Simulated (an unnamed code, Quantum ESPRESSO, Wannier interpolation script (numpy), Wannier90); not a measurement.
# SbAs: spin Hall conductivity from Wannier functions, part 2 of 3

How well does SbAs turn a charge current into a spin current?

Quantum ESPRESSO and Wannier90; PBE, plane waves, spinors with spin–orbit coupling; Wannier interpolation.

So far. Step 2 (The state with spin–orbit coupling): The run, held to time reversal, converged; its Fermi energy lies at 10.22 eV on this program's zero.

## (7) Check of the interpolation

Level of this step: PBE plane-wave DFT on spinors with spin-orbit coupling, PseudoDojo norm-conserving fully relativistic potentials; Wannier interpolation (Wannier90).

Before any sum the model is held against the path.

Contents of w.win:

```
(the same file with)
geninterp = true
```

On the command line:

```console
$ OMP_NUM_THREADS=1 postw90.x w > geninterp.out
```

The program printed:

```text
[excerpt: banners, tables of k-points and intermediate centres left out]
                                    SYSTEM
                                    ------
                              Lattice Vectors (Ang)
                    a_1     2.032714   1.173588   3.716594
                    a_2    -2.032714   1.173588   3.716594
                    a_3     0.000000  -2.347176   3.716594
                   Unit Cell Volume:      53.19715  (Ang^3)
                        Reciprocal-Space Vectors (Ang^-1)
                    b_1     1.545516   0.892304   0.563525
                    b_2    -1.545516   0.892304   0.563525
                    b_3    -0.000000  -1.784608   0.563525
 *----------------------------------------------------------------------------*
 |   Site       Fractional Coordinate          Cartesian Coordinate (Ang)     |
 +----------------------------------------------------------------------------+
 | sb   1   0.22910   0.22910   0.22910   |    0.00000   0.00000   2.55440    |
 | as   1   0.77090   0.77090   0.77090   |   -0.00000   0.00000   8.59536    |
 *----------------------------------------------------------------------------*
 *-------------------------------- POSTW90 -----------------------------------*
 |  Number of Wannier Functions               :                16             |
 |  Number of electrons per state             :                 1             |
 |  Scissor shift applied to conduction bands :             0.000             |
 |  Number of valence bands                   :       not defined             |
 |  Fermi energy (eV)                         :             0.000             |
 |  Output verbosity (1=low, 5=high)          :                 1             |
 |  Timing Level (1=low, 5=high)              :                 1             |
[... cut ...]
 *----------------------------------------------------------------------------*
 *----------------------------------------------------------------------------*
 *------------------------Generic Band Interpolation--------------------------*
 |  Compute Properties at given k-points      :                 T             |
 |  Calculate band gradients                  :                 F             |
 |  Write data into a single file             :                 T             |
 *----------------------------------------------------------------------------*
 *---------------------------------- K-MESH ----------------------------------*
 +----------------------------------------------------------------------------+
 |                    Distance to Nearest-Neighbour Shells                    |
 |                    ------------------------------------                    |
 |          Shell             Distance (Ang^-1)          Multiplicity         |
 |          -----             -----------------          ------------         |
 +----------------------------------------------------------------------------+
 | The b-vectors are chosen automatically                                     |
 | The following shells are used:                       1,  2                 |
 +----------------------------------------------------------------------------+
 |                        Shell   # Nearest-Neighbours                        |
 |                        -----   --------------------                        |
 |                          1               2                                 |
 |                          2               6                                 |
 +----------------------------------------------------------------------------+
 | Completeness relation is fully satisfied [Eq. (B1), PRB 56, 12847 (1997)]  |
 +----------------------------------------------------------------------------+
 |                  b_k Vectors (Ang^-1) and Weights (Ang^2)                  |
 |                  ----------------------------------------                  |
 |            No.         b_k(x)      b_k(y)      b_k(z)        w_b           |
 |            ---        --------------------------------     --------        |
 +----------------------------------------------------------------------------+
 |                           b_k Directions (Ang^-1)                          |
 |                           -----------------------                          |
 |            No.           x           y           z                         |
 |            ---        --------------------------------                     |
 +----------------------------------------------------------------------------+
 Reading restart information from file w.chk :
 written on   at 01:30:22 ... done
 *---------------------------------------------------------------------------*
 |                      Generic Band Interpolation routines                  |
 *---------------------------------------------------------------------------*
 |                                All done.                                  |
 *---------------------------------------------------------------------------*
 *===========================================================================*
 *===========================================================================*
 All done: postw90 exiting
```

Wannier model against the run's bands. The electronic bands at the labelled points (eV, zero at the Fermi level; # counts the bands kept):

| point | #5 | #6 | #7 | #8 | #9 | #10 | #11 | #12 |
| --- | --- | --- | --- | --- | --- | --- | --- | --- |
| Γ | -1.80 | -1.80 | -1.58 | -1.58 | 2.15 | 2.15 | 2.92 | 2.92 |
| T | -1.28 | -1.28 | -0.58 | -0.58 | 0.58 | 0.58 | 0.95 | 0.95 |
| H2 | -4.83 | -4.74 | -1.04 | -1.03 | 1.05 | 1.07 | 5.20 | 5.29 |
| H0 | -4.83 | -4.74 | -1.04 | -1.03 | 1.05 | 1.07 | 5.20 | 5.30 |
| L | -2.23 | -2.23 | -0.43 | -0.43 | -0.12 | -0.12 | 0.54 | 0.54 |
| Γ | -1.80 | -1.80 | -1.58 | -1.58 | 2.15 | 2.15 | 2.92 | 2.92 |

The same for DFT:

| point | #5 | #6 | #7 | #8 | #9 | #10 | #11 | #12 |
| --- | --- | --- | --- | --- | --- | --- | --- | --- |
| Γ | -1.80 | -1.80 | -1.58 | -1.58 | 1.86 | 1.86 | 2.77 | 2.77 |
| T | -1.28 | -1.28 | -0.58 | -0.58 | 0.58 | 0.58 | 0.95 | 0.95 |
| H2 | -4.83 | -4.74 | -1.03 | -1.02 | 1.05 | 1.07 | 4.71 | 4.82 |
| H0 | -4.83 | -4.74 | -1.03 | -1.02 | 1.05 | 1.07 | 4.71 | 4.82 |
| L | -2.23 | -2.23 | -0.43 | -0.43 | -0.12 | -0.12 | 0.54 | 0.54 |
| Γ | -1.80 | -1.80 | -1.58 | -1.58 | 1.86 | 1.86 | 2.77 | 2.77 |

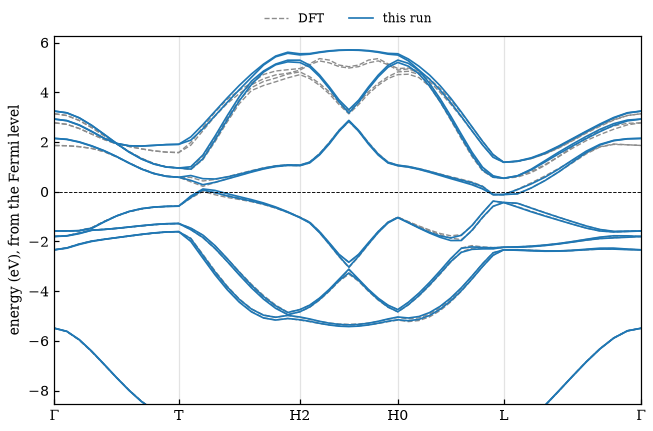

Electronic bands along the path; dashed: DFT.

This step gave:

* miss along the path near the Fermi energy, r.m.s.: 0.0278 eV
* miss along the path near the Fermi energy, largest: 0.1381 eV

## (8) Sums over the zone

Now the model is summed over the zone. Several meshes show the convergence; the finer ones use the symmetry of the state to skip equivalent points.

A script takes Wannier90's subspace and gauge as they are, with no iterations of its own, and reads the exact spin matrices. Pairs of states closer than 0.02 eV are damped in the spin and orbital sums (the key broadening serves the optics alone). Meshes are rounded to multiples of the Wannier mesh, and the results are averaged over the point group, which imposes its zeros and equalities. 

Contents of berry.in:

```
seed = w
model = wannier90
reduce_mesh = true
fermi_energy = 10.22164
temperature = 100
threads = 4
electrons = 10
meshes = 28 28 28  64 64 64  92 92 92
outer_window = -3.51 18.27
frozen_window = -3.51 11.31
broadening = 0.1
plane = -0.5 -0.5 -0.0  1 0 0  0 1 0
plane_points = 61
node_window = 0.2
node_mesh = 14
filled_bands = 10
```

On the command line:

```console
$ python berry.py berry.in
```

The program printed:

```text
Wannier interpolation of Berry-phase quantities

 bands 26, functions 16, k-points 64 (4 4 4), neighbours 8
 states in the outer window: 18 to 24; frozen: 10 to 14
 subspace: Omega_I = 22.2777 A^2 [...]; least singular value of the projections 5.96e-01; [...]; share on the trial orbitals 0.9907
 total spread 32.7792 A^2
   n      centre (A)                     spread (A^2)
   1    0.0000    0.0000    2.5437     1.5322
   2    0.0000    0.0000    2.5437     1.5322
   3    0.0000    0.0000    2.5540     2.4739
   4    0.0000    0.0000    2.5540     2.4739
   5    0.0000   -0.0713    2.6283     2.5010
   6    0.0000   -0.0713    2.6283     2.5010
[...]
sums are averaged over 12 operations of the point group (6 with time reversal)
 Fermi level of the model for 10 electrons at 100 K: 10.2904 eV (+69 meV from the typed one)
 model ready after 2 s

 anomalous Hall conductivity at the Fermi level (S/cm)
   mesh            T = 0: yz          zx          xy    |  T: yz          zx          xy       seconds   points summed
   28   28   28          0.0         0.0         0.0  |         0.0         0.0         0.0       3.2     21952
   64   64   64          0.0         0.0         0.0  |         0.0         0.0         0.0       3.9     26688
   92   92   92          0.0         0.0         0.0  |         0.0         0.0         0.0      10.6     73984
 mesh 28 28 28: spin Hall z:xy x:yz y:zx     689.1     228.3     130.4; orbital    -297.6    -637.0      77.2; Nernst   0.000   0.000   0.000
 mesh 64 64 64: spin Hall z:xy x:yz y:zx     663.9     263.3      95.6; orbital    -290.3    -638.9      85.3; Nernst   0.000   0.000   0.000
 mesh 92 92 92: spin Hall z:xy x:yz y:zx     655.8     270.9     104.8; orbital    -292.4    -639.5      84.2; Nernst   0.000   0.000   0.000
 largest part removed by the averaging on the shifted mesh 28 28 28 (noise of model and mesh): ahc 88, shc 96, ohc 22

 at the Fermi level, T = 100 K: states below 10.000, density of states 0.284 /eV a cell
[...]
plasma energies xx yy zz (eV):    2.474    2.474    2.387
[...]
spin Hall conductivity ((hbar/e) S/cm); rows current, columns field
   x        90.8        0.0        0.0
             0.0      -90.8      270.9
             0.0     -104.8        0.0
   y         0.0      -90.8     -270.9
           -90.8        0.0        0.0
           104.8        0.0        0.0
   z         0.0      655.8        0.0
          -655.8        0.0        0.0
             0.0        0.0        0.0
 orbital (atom-centred) Hall conductivity ((hbar/e) S/cm); rows current, columns field
   x       209.8        0.0        0.0
             0.0     -209.8     -639.5
             0.0      -84.2        0.0
   y         0.0     -209.8      639.5
          -209.8        0.0        0.0
            84.2        0.0        0.0
   z         0.0     -292.4        0.0
           292.4        0.0        0.0
             0.0        0.0        0.0
 Berry curvature dipole D_ab:   0.0000  -0.2043   0.0000   0.2043   0.0000   0.0000   0.0000   0.0000   0.0000

[...]
curvature map on 61 x 61 points: largest |Omega| x y z (A^2)       43.6       37.6       30.1

 touching points of neighbouring bands within 0.2 eV: 24 found (1 s; the search isn't exhaustive)
    k (fractional)              lower band  E-EF (eV)  Chern number
   0.2237   0.2237   0.3622        9       0.090 line or unresolved
   0.3622   0.2237   0.2237        9       0.090 line or unresolved
   0.2237   0.3622   0.2237        9       0.090 line or unresolved
  -0.3222  -0.2091  -0.2091        9      -0.187 line or unresolved
  -0.2091  -0.3222  -0.2091        9      -0.187 line or unresolved
  -0.2091  -0.2091  -0.3222        9      -0.187 line or unresolved
   0.0936   0.0936   0.4176       11      -0.031 line or unresolved
   0.0936   0.4176   0.0936       11      -0.031 line or unresolved
   0.4176   0.0936   0.0936       11      -0.031 line or unresolved
  -0.1160  -0.1160  -0.3994       11       0.055 line or unresolved
  -0.3994  -0.1160  -0.1160       11       0.055 line or unresolved
  -0.1160  -0.3994  -0.1160       11       0.055 line or unresolved
  -0.0416  -0.0870  -0.4873       11      -0.015 line or unresolved
  -0.0870  -0.4873  -0.0416       11      -0.015 line or unresolved
  -0.4873  -0.0870  -0.0416       11      -0.015 line or unresolved
  -0.4873  -0.0416  -0.0870       11      -0.015 line or unresolved
  -0.0870  -0.0416  -0.4873       11      -0.015 line or unresolved
  -0.0416  -0.4873  -0.0870       11      -0.015 line or unresolved
   0.0416   0.0870   0.4873       11      -0.015 line or unresolved
   0.4873   0.0416   0.0870       11      -0.015 line or unresolved
   0.0870   0.4873   0.0416       11      -0.015 line or unresolved
   0.4873   0.0870   0.0416       11      -0.015 line or unresolved
   0.0870   0.0416   0.4873       11      -0.015 line or unresolved
   0.0416   0.4873   0.0870       11      -0.015 line or unresolved

 hybrid Wannier centres of the lowest 10 bands of the model
   normal  place   least direct gap (eV)   Z2
   b1      0.0          0.117                  0
   b1      0.5          0.133                  1
   b2      0.0          0.117                  0
   b2      0.5          0.133                  1
   b3      0.0          0.117                  0
   b3      0.5          0.133                  1

 done after 24 s
```

Elapsed: 25 s, on 4 threads; peak memory 0.13 GiB.

Counting electrons on the dense mesh moves the Fermi energy by +69 meV from the typed one; the mesh and smearing of the self-consistent run and the miss of the model all enter. All sums of the script use the moved value.

The model follows the run's bands within 1.09 eV of the Fermi energy to 28 meV r.m.s. and 138 meV at worst, inside the 50 and 400 meV that were set as limits.

On the meshes from coarse to fine the spin Hall component z:xy at 100 K reads 689, 664 and 656 (hbar/e) S/cm. The last step changes it by about 1 %, so at the Fermi energy the sum has settled for this model.

T = 100 K, mesh [92, 92, 92]; the frozen window ends at +1.1 eV, and values beyond are untested. Spin Hall conductivity against shift of the Fermi energy, zero at the neutral filling; values in (hbar/e) S/cm:

| shift of the Fermi energy (eV) | z:xy | x:yz | y:zx |
| --- | --- | --- | --- |
| -1.4 | 10.6 | 67.5 | -27.2 |
| -1.2 | 75.0 | 16.7 | 62.3 |
| -1.0 | 116 | 5.5 | 13.3 |
| -0.8 | 155 | 18.6 | -33.6 |
| -0.6 | 143 | 65.3 | -36.2 |
| -0.4 | 168 | 144 | 35 |
| -0.2 | 232 | 228 | 80.9 |
| 0.0 | 656 | 271 | 105 |
| 0.2 | 1080 | 487 | 179 |
| 0.4 | 702 | 340 | -93.2 |
| 0.6 | 505 | 297 | -272 |
| 0.8 | 676 | 343 | -227 |
| 1.0 | 455 | 342 | -38.2 |
| 1.2 | 186 | 366 | 150 |
| 1.4 | -222 | 322 | 128 |

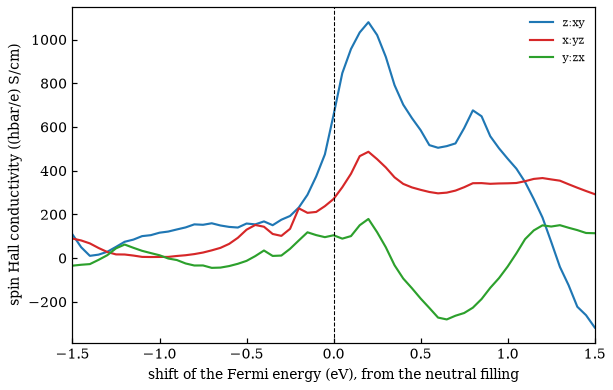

Spin Hall conductivity, plotted against shift of the Fermi energy.

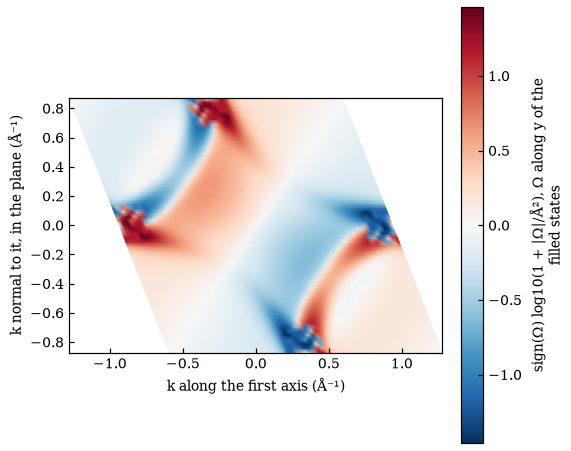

Sign(Ω) log10(1 + |Ω|/Å²), Ω along y of the filled states over k along [1.0, 0.0, 0.0] and k along [0.0, 1.0, 0.0].

Touching points found near the Fermi energy:

| k1 | k2 | k3 | lower band of the model | E - EF (eV) | Chern number (0: line or unresolved) |
| --- | --- | --- | --- | --- | --- |
| 0.2237 | 0.2237 | 0.3622 | 9 | 0.09 | 0 |
| 0.3622 | 0.2237 | 0.2237 | 9 | 0.09 | 0 |
| 0.2237 | 0.3622 | 0.2237 | 9 | 0.09 | 0 |
| -0.3222 | -0.2091 | -0.2091 | 9 | -0.187 | 0 |
| -0.2091 | -0.3222 | -0.2091 | 9 | -0.187 | 0 |
| -0.2091 | -0.2091 | -0.3222 | 9 | -0.187 | 0 |
| 0.0936 | 0.0936 | 0.4176 | 11 | -0.031 | 0 |
| 0.0936 | 0.4176 | 0.0936 | 11 | -0.031 | 0 |
| 0.4176 | 0.0936 | 0.0936 | 11 | -0.031 | 0 |
| -0.116 | -0.116 | -0.3994 | 11 | 0.055 | 0 |
| -0.3994 | -0.116 | -0.116 | 11 | 0.055 | 0 |
| -0.116 | -0.3994 | -0.116 | 11 | 0.055 | 0 |
| -0.0416 | -0.087 | -0.4873 | 11 | -0.015 | 0 |
| -0.087 | -0.4873 | -0.0416 | 11 | -0.015 | 0 |
| -0.4873 | -0.087 | -0.0416 | 11 | -0.015 | 0 |
| -0.4873 | -0.0416 | -0.087 | 11 | -0.015 | 0 |
| -0.087 | -0.0416 | -0.4873 | 11 | -0.015 | 0 |
| -0.0416 | -0.4873 | -0.087 | 11 | -0.015 | 0 |
| 0.0416 | 0.087 | 0.4873 | 11 | -0.015 | 0 |
| 0.4873 | 0.0416 | 0.087 | 11 | -0.015 | 0 |
| 0.087 | 0.4873 | 0.0416 | 11 | -0.015 | 0 |
| 0.4873 | 0.087 | 0.0416 | 11 | -0.015 | 0 |
| 0.087 | 0.0416 | 0.4873 | 11 | -0.015 | 0 |
| 0.0416 | 0.4873 | 0.087 | 11 | -0.015 | 0 |

Lorentzian half width 0.1 eV; sound only where both levels lie in the frozen window. The interband conductivity by photon energy:

| photon energy (eV) | Re xx = Re yy (S/cm) | Re zz (S/cm) |
| --- | --- | --- |
| 0.0000 | 1299 | 909 |
| 0.2500 | 1874 | 1209 |
| 0.5000 | 4333 | 1736 |
| 0.7500 | 7048 | 2551 |
| 1.0000 | 7627 | 2939 |
| 1.2500 | 8651 | 3726 |
| 1.5000 | 9366 | 4914 |
| 1.7500 | 9903 | 6289 |
| 2.0000 | 9698 | 8057 |
| 2.2500 | 9763 | 11437 |
| 2.5000 | 9553 | 14559 |
| 2.7500 | 7696 | 11072 |
| 3.0000 | 6469 | 8610 |
| 3.2500 | 5734 | 7236 |
| 3.5000 | 4962 | 6210 |
| 3.7500 | 4287 | 5166 |
| 4.0000 | 3713 | 4304 |
| 4.2500 | 3326 | 3572 |
| 4.5000 | 3052 | 3007 |
| 4.7500 | 2718 | 2606 |
| 5.0000 | 2503 | 2300 |
| 5.2500 | 2253 | 1994 |
| 5.5000 | 2121 | 1760 |
| 5.7500 | 1959 | 1573 |
| 6.0000 | 1831 | 1422 |

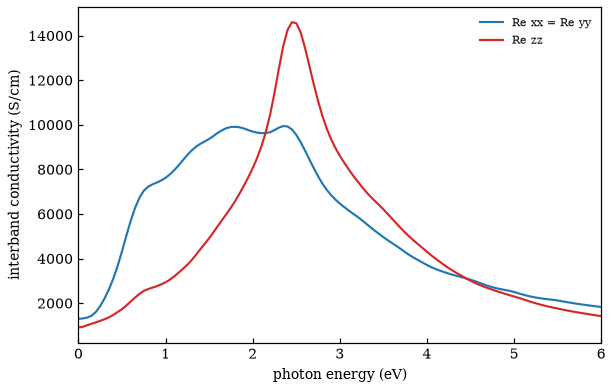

Interband conductivity, plotted against photon energy.

(Part 2 of 3 ends here.)

[Logs and program files are shortened in this print: banners, set-up blocks, solver, clock and traceback lines can be left out without a mark of their own.]

[Logs are printed without paths, hosts, clocks, repeated set-up lines and the standing remarks that a program may print on its own settings, such as how far it seeks lower states.]

[Hosts, paths, dates, database ids (printed as entryN), source tags and the programs' standing remarks are cut or masked in the printed files.]

[Where a cell is said to come from a database of computed structures, the database is the Materials Project.]

[Lattice constants of own cells that a recipe calls measured were typed without a cited source.]

[This study's Quantum ESPRESSO runs used version 7.5.]
